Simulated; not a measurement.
# C2H6F2Si: reading failed and doubtful runs

3 inputs were typed for C2H6F2Si. Each is run as it stands; the log then has to tell whether the result can be used.

The runs use an electronic-structure code, Gaussian basis; the settings change from run to run.

## 1. The molecule

An earlier PBE0-D4 in a triple-zeta def2 set relaxation fixed the geometry.

SMILES `FC(F)C[SiH3]`, 11 atoms, charge 0, spin multiplicity 1.

Atoms are counted from 1 here; the program's logs count them from 0.

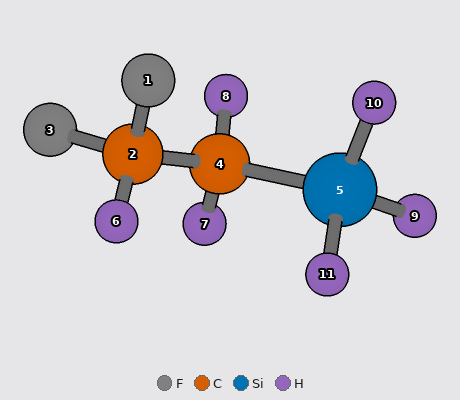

The geometry (fluorine grey, carbon orange, silicon blue, hydrogen purple); atoms are numbered from 1 in the order of the file.

## 2. Try 1

Contents of in.yaml:

```yaml
crystal:
  periodic: [false, false, false]
  atoms:
    - {symbol: F, position_ang: [-0.593347, -0.167146, 1.952903]}
    - {symbol: C, position_ang: [0.448895, -0.400508, 1.255283]}
    - {symbol: F, position_ang: [1.088378, -1.523417, 1.653644]}
    - {symbol: C, position_ang: [0.229453, -0.598608, -0.122361]}
    - {symbol: Si, position_ang: [-0.806275, 0.973637, -1.058866]}
    - {symbol: H, position_ang: [1.221774, 0.371137, 1.470366]}
    - {symbol: H, position_ang: [1.168933, -0.767317, -0.833649]}
    - {symbol: H, position_ang: [-0.288288, -1.395591, -0.278180]}
    - {symbol: H, position_ang: [-0.592783, 0.669457, -2.468525]}
    - {symbol: H, position_ang: [-2.028376, 0.947241, -0.563774]}
    - {symbol: Xx, position_ang: [0.242895, 2.269960, -0.709007]}
basis:
  gaussian: {orbitals: def2-TZVPD, fitting: {mean_field: def2-universal-jkfit}, final_grid: {core_spheres: 5, valence_spheres: 4, degree: 11}}
total_charge: -1
magnetization: {spin_polarized: true, initial_magnetization: 1}
hamiltonian: {xc: {name: revPBE0}, dispersion: d3bj}
accuracy: high
output: {forces: true}
```

Command:

```sh
dft run in.yaml --threads 4 --pin off --events-out ev --progress --plain --max-ram 10444MiB
```

Output:

```text
Error: YAML parse error: error: line 14 column 16: `Xx` is not an element symbol (H … Og, case-exact)
  --> <input>:14:16
   |
12 |     - {symbol: H, position_ang: [-0.592783, 0.669457, -2.468525]}
13 |     - {symbol: H, position_ang: [-2.028376, 0.947241, -0.563774]}
14 |     - {symbol: Xx, position_ang: [0.242895, 2.269960, -0.709007]}
   |                ^ `Xx` is not an element symbol (H … Og, case-exact)
15 | basis:
16 |   gaussian: {orbitals: def2-TZVPD, fitting: {mean_field: def2-universal-jkfit}, …
   |
```

Wall time 0.05 s (4 threads of Arm Neoverse V2, shared host).

What is wrong: Refused before any calculation. An element symbol is wrong. It also asks for charge -1 and multiplicity 2, another species or state than the molecule above. Its coordinates are also moved off the relaxed structure (shortest distance 0.96 Å, against 1.09 Å), and have to be restored too. To mend it, correct the symbol, and set charge and spin to those of the species named.

## 3. Try 2

Contents of in.yaml:

```yaml
crystal:
  periodic: [false, false, false]
  atoms:
    - {symbol: F, position_ang: [-0.676402, -0.236772, 1.953540]}
    - {symbol: C, position_ang: [0.571202, -0.471381, 1.149130]}
    - {symbol: F, position_ang: [1.078171, -1.615519, 1.598997]}
    - {symbol: C, position_ang: [0.233462, -0.599630, -0.196022]}
    - {symbol: Si, position_ang: [-0.576966, 0.860368, -0.999925]}
    - {symbol: H, position_ang: [1.112160, 0.399673, 1.254533]}
    - {symbol: H, position_ang: [1.127573, -0.767571, -0.738987]}
    - {symbol: H, position_ang: [-0.434179, -1.588957, -0.212036]}
    - {symbol: H, position_ang: [-0.543550, 0.645998, -2.453643]}
    - {symbol: H, position_ang: [-1.906958, 1.008013, -0.672254]}
    - {symbol: H, position_ang: [0.211042, 2.122669, -0.857187]}
basis:
  gaussian: {orbitals: aug-cc-pVTZ}
magnetization: {spin_polarized: true, initial_magnetization: 1}
hamiltonian: {xc: {name: B2PLYP}}
output: {forces: true}
```

Launched as before.

Output:

```text
Error: a molecule whose nuclei and cores have a total charge of 50 cannot have a net charge of 0 together with 1 unpaired electrons
```

Wall time 0.05 s (4 threads of Arm Neoverse V2, shared host).

What is wrong: Refused before any calculation. The number of unpaired electrons doesn't fit the electron count. Its coordinates are also moved off the relaxed structure (shortest distance 1.03 Å, against 1.09 Å), and have to be restored too. Cure: make charge and initial_magnetization agree: an even electron count takes an even number of unpaired electrons.

## 4. Try 3

Contents of in.yaml:

```yaml
crystal:
  periodic: [false, false, false]
  atoms:
    - {symbol: F, position_ang: [-0.819572, -0.088706, 1.914284]}
    - {symbol: C, position_ang: [0.374319, -0.495592, 1.209272]}
    - {symbol: F, position_ang: [1.121147, -1.671587, 1.854713]}
    - {symbol: C, position_ang: [0.255424, -0.797558, -0.239850]}
    - {symbol: Si, position_ang: [-0.566917, 0.834352, -0.946719]}
    - {symbol: H, position_ang: [1.264711, 0.484300, 1.300685]}
    - {symbol: H, position_ang: [1.133657, -0.616456, -0.914841]}
    - {symbol: H, position_ang: [-0.507583, -1.517196, -0.454435]}
    - {symbol: H, position_ang: [-0.579552, 0.549204, -2.526912]}
    - {symbol: H, position_ang: [-1.884125, 1.033642, -0.637281]}
    - {symbol: H, position_ang: [0.071224, 2.123590, -0.860220]}
basis:
  gaussian: {orbitals: def2-TZVPD}
hamiltonian: {xc: {name: wB97X-V}}
relax: {f_tol: 0.0001, max_steps: 1}
output: {forces: true}
```

Launched as before.

Output:

```text
Functional definition: wB97X-V
  name "wB97X-V"
  cite "Mardirossian & Head-Gordon, Phys. Chem. Chem. Phys. 16, 9904 (2014) doi:10.1039/C3CP54374A"
  cite "Becke, J. Chem. Phys. 107, 8554 (1997) doi:10.1063/1.475007"
  cite "Vydrov & Van Voorhis, J. Chem. Phys. 133, 244103 (2010) doi:10.1063/1.3521275"
  parameter omega = 0.3/bohr
  parameter cx = 0.167
  parameter cx1 = 0.603
  parameter cx2 = 1.194
  parameter css0 = 0.556
  parameter css1 = -0.257
  parameter cos0 = 1.219
  parameter cos1 = -1.850
  parameter b = 6.0
  parameter c = 0.01
  exchange = spin_sum(e_x_unif_sr(omega)*poly(b97_u_x, 1 - cx, cx1, cx2)) + cx*exact_x_sr(omega) + exact_x_lr(omega)
  correlation = spin_sum(e_c_pw_same_spin*poly(b97_u_same, css0, css1))
      + integral(e_c_pw_opposite_spin*poly(b97_u_opposite, cos0, cos1)) + vv10(b, c)
1332 factors; their error is unknown
543 factors; integrals over basis functions are off by at most 5.5e-7 eV
mean field evaluation 1: about -15477.4447 eV, gradient 4.3e1 eV
mean field evaluation 2: about -15477.8554 eV, gradient 4.6e1 eV
mean field evaluation 4: about -15480.8410 eV, gradient 2.3e0 eV
mean field evaluation 8: about -15480.8626 eV, gradient 5.2e-2 eV
mean field evaluation 16: about -15480.8524 eV, gradient 1.4e-4 eV
mean field -15480.85238378 eV, -568.9108318054 hartree, gradient 5.4e-5 eV, S^2 0.000000; 0 other end points of the search recorded, 0 dependent functions left out
the calculation of the forces begins
reference -15480.85238087 eV, -568.9108316985 hartree; 25, 25 occupied and 226, 226 virtual orbitals, 1332 factors
relax step   1: F+E_penalty+E_count = -15480.85238378 eV  Δ(F+E_penalty+E_count) = +0.000e0 eV  max|allowed force component| = 4.671e0 eV/Å  Δτ_max = 0.0000 Å  (30 SCF iters, accepted)
Error: geometry relaxation did not converge after 1 steps: max|allowed force component| = 4.67e0 eV/Å (threshold 1.0e-4). Raise `relax.max_steps` over both its present limit and 1, loosen `relax.f_tol`, or start from a geometry closer to equilibrium. Where this run's directory can be resumed (`checkpoint.write`), a resume goes on for up to `relax.max_steps` more
```

It took 9 s on 4 threads of Arm Neoverse V2, shared host; peak memory 1.1 GiB.

Diagnosis: It stopped unconverged. The relaxation is allowed too few steps for its threshold. The start was also shaken off the relaxed geometry, so there is far to go. Fix: raise relax.max_steps.

## 5. Summary

| try | level | ended | cause | time |
| --- | --- | --- | --- | --- |
| 1 | revPBE0/def2-TZVPD | refused | an element symbol is wrong | 0.05 s |
| 2 | B2PLYP/aug-cc-pVTZ | refused | the number of unpaired electrons doesn't fit the electron count | 0.05 s |
| 3 | wB97X-V/def2-TZVPD | not converged | the relaxation is allowed too few steps for its threshold | 9 s |

In words: 2 refused, 1 not converged. A refusal costs next to no computing time.
